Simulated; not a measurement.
## Magnetic state of FeGe from several starts

Aim: find out whether FeGe carries moments, and which collinear order costs least.

Program: an electronic-structure code. Level of theory: PBEsol; plane-wave spin-polarised DFT, collinear, default PAW files, self-consistent single point. Results are calculated unless marked as measured.

## 1. The starting structure

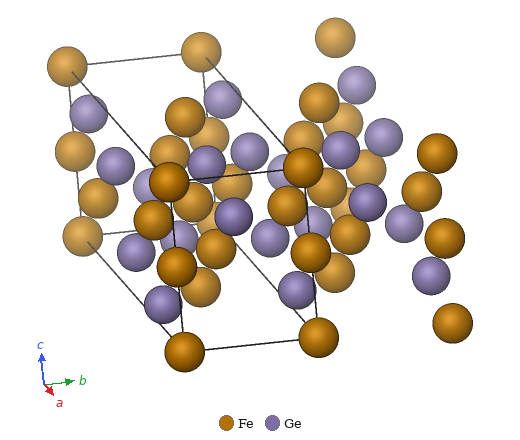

Start, viewed slightly off an axis; iron orange, germanium purple. 1×2×1 cells are drawn. This picture shows the conventional cell, with its axes. Some periodic images of atoms are drawn too.

## 2. Run 1 (ferro ++++)

The first start has every moment pointing the same way.

Contents of input.yaml:

```yaml
crystal:
  lattice:
    - [5.8235100157, -1.9831577966, 0.0]
    - [5.8235100157, 1.9831577966, 0.0]
    - [-1.1951642388, 0.0, 4.746852323]
  atoms:
    - { symbol: Fe, position: [0.0, 0.0, 0.0], spin: 2.8 }
    - { symbol: Fe, position: [0.0, 0.0, 0.5], spin: 2.8 }
    - { symbol: Fe, position: [0.794095, 0.794095, 0.6356799], spin: 2.8 }
    - { symbol: Fe, position: [0.205905, 0.205905, 0.3643201], spin: 2.8 }
    - { symbol: Ge, position: [0.18771449, 0.18771449, 0.84894649] }
    - { symbol: Ge, position: [0.81228551, 0.81228551, 0.15105351] }
    - { symbol: Ge, position: [0.4312626, 0.4312626, 0.70739062] }
    - { symbol: Ge, position: [0.5687374, 0.5687374, 0.29260938] }
magnetization:
  spin_polarized: true
kpoints:
  mp_grid: { grid: [10, 10, 8] }
hamiltonian:
  xc: pbesol
scf:
  occupations: { method: fermi_dirac, width: 0.15 }
  lower_state_search: "off"
checkpoint:
  write: ground.run
  compress: false
  write_wavefunctions: false
  write_every: 100000
output:
  write_density: true
  write_potential: true
  elf: true
  volumetric_format: npy
```

Run with:

```bash
$ dft run input.yaml --threads 4 --pin off --max-ram 8192MiB --backend cpu --events-out ev --progress --plain --runs-dir out
```

Planned after this: order 2, typed as antiferro +−+−; start 3: antiferro ++−−; order 4, typed as antiferro q=(1/2,1/2,0) +−+−+−−+; run 5 (antiferro q=(0,1/2,1/2) +−+−+−+−); ranking. Settings of the main run: cutoff 420 eV, 10×10×8 k-mesh, Fermi-Dirac occupations, smearing width 0.15 eV, search for lower states off, start orbitals atoms, PAW set soft 2.

Q: Predict the largest site moment in that state, net moment a cell in that state and next state.

The site moments add up to 5.82 μB, near the cell's 5.74 μB; the space between the atoms is polarised against them. Symmetry leaves 5 kinds of site among the 8 atoms, and equivalent atoms carry values of equal size. Of the runs that finished, the ferromagnetic state from the start «ferro ++++» lies lowest, with moments up to 1.72 μB, 5.3 meV a magnetic atom below the next, an antiferromagnetic state.

| Item | Value |
| --- | --- |
| lowest state found | ferromagnetic (started as ferro ++++) |
| largest site moment in that state | 1.72 μB |
| net moment a cell in that state | 5.74 μB |
| next state | antiferromagnetic, 5.30 meV a magnetic atom higher |

Not in the ranking, since the run did not finish: «antiferro +−+−» and «antiferro q=(0,1/2,1/2) +−+−+−+−». These are free energies at a smearing of 0.15 eV; extrapolated to zero width the step to the next state is 2.31 meV a magnetic atom.

Wall times in the study that this comes from, which may hold more runs than are used here (PBEsol, spin-polarised, FeGe, cutoff 420 eV), all on 4 threads of Arm Neoverse V1, shared host:

| run | atoms | k-mesh | runs | wall time |
| --- | --- | --- | --- | --- |
| SCF | 8 | 10×10×8 | 2 | 2.4 to 2.5 min each |
| SCF (stopped at its time limit) | 8 | 10×10×8 | 1 | 6.4 min |
| SCF | 16 | 5×10×8 | 1 | 5.8 min |
| SCF (stopped at its time limit) | 16 | 9×6×7 | 1 | 6.4 min |

[Logs and program files are shortened in this print: banners, set-up blocks, solver, clock and traceback lines can be left out without a mark of their own.]

[Logs are printed without paths, hosts, clocks, repeated set-up lines and the standing remarks that a program may print on its own settings, such as how far it seeks lower states.]

[Hosts, paths, dates, database ids (printed as entryN), source tags and the programs' standing remarks are cut or masked in the printed files.]

[Where a cell is said to come from a database of computed structures, the database is the Materials Project.]
